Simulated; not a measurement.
# C$_{2}$H$_{4}$Si$_{2}$: single-point calculation

C$_{2}$H$_{4}$Si$_{2}$, computed with RKS r2SCAN-D4/def2-TZVPP.

The geometry comes from this level: PBE0-D4/def2-TZVP.

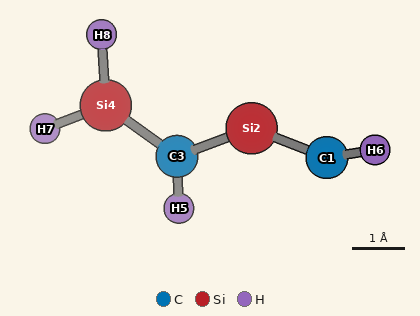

**Figure 1.** The input geometry (ball-and-stick view, seen at a tilt; atoms are numbered from 1 in the order of the input).

Input file:
```yaml
crystal:
  periodic: [false, false, false]
  atoms:
    - {symbol: C, position_ang: [-0.987677, 2.184224, -0.092455]}
    - {symbol: Si, position_ang: [-0.583554, 0.639611, 0.236072]}
    - {symbol: C, position_ang: [0.480111, -0.669598, -0.411915]}
    - {symbol: Si, position_ang: [0.591352, -2.219677, 0.296006]}
    - {symbol: H, position_ang: [1.065911, -0.430603, -1.295782]}
    - {symbol: H, position_ang: [-1.552628, 3.069105, 0.147717]}
    - {symbol: H, position_ang: [1.462742, -3.285777, -0.238531]}
    - {symbol: H, position_ang: [-0.189758, -2.577996, 1.496530]}
basis:
  gaussian: {orbitals: def2-TZVPP}
hamiltonian: {xc: r2scan, dispersion: d4}
```

Launch command:
```bash
dft run in.yaml --threads 2 --pin off --events-out ev --progress --plain --max-ram 4352MiB
```

Log:
```
Functional definition: r2SCAN
  name "r2SCAN"
  cite "Furness, Kaplan, Ning, Perdew & Sun, J. Phys. Chem. Lett. 11, 8208 (2020) doi:10.1021/acs.jpclett.0c02405"
  cite "Furness, Kaplan, Ning, Perdew & Sun, J. Phys. Chem. Lett. 11, 9248 (2020) doi:10.1021/acs.jpclett.0c03077"
  parent r2scan
  parameter k0 = 0.174
  parameter k1 = 0.065
  parameter a1 = 4.9479
  exchange = r2scan_x(k0 = k0, k1 = k1, a1 = a1)
  correlation = r2scan_c
1172 factors; their error is unknown
mean field evaluation 1: about -17863.0880 eV, gradient 9.6e1 eV
mean field evaluation 2: about -17715.1188 eV, gradient 1.8e2 eV
mean field evaluation 4: about -17855.8852 eV, gradient 8.4e1 eV
mean field evaluation 8: about -17887.6737 eV, gradient 1.5e0 eV
mean field evaluation 16: about -17887.6447 eV, gradient 4.4e-3 eV
mean field -17887.64474195 eV, -657.3588195857 hartree, gradient 1.2e-5 eV, S^2 0.000000; 0 other end points of the search recorded, 0 dependent functions left out
reference -17887.64475487 eV, -657.3588200603 hartree; 22, 22 occupied and 180, 180 virtual orbitals, 1172 factors
Total energy: -17887.69221091 eV, -657.3605640376 hartree
```

Key numbers:

```json
{"quantity": "outcome", "value": "converged"}
{"quantity": "total energy", "value": "−17887.6922 eV"}
{"quantity": "mean-field energy", "value": "−17887.6448 eV"}
{"quantity": "dispersion energy", "value": "−0.0475 eV"}
{"quantity": "SCF solution under orbital rotations", "value": "stable"}
{"quantity": "hardware", "value": "2 threads of Arm Neoverse V2, 23 GiB of memory available, shared host"}
{"quantity": "wall time", "value": "6 s (CPU time 11 s)"}
{"quantity": "peak memory", "value": "0.24 GiB"}
```
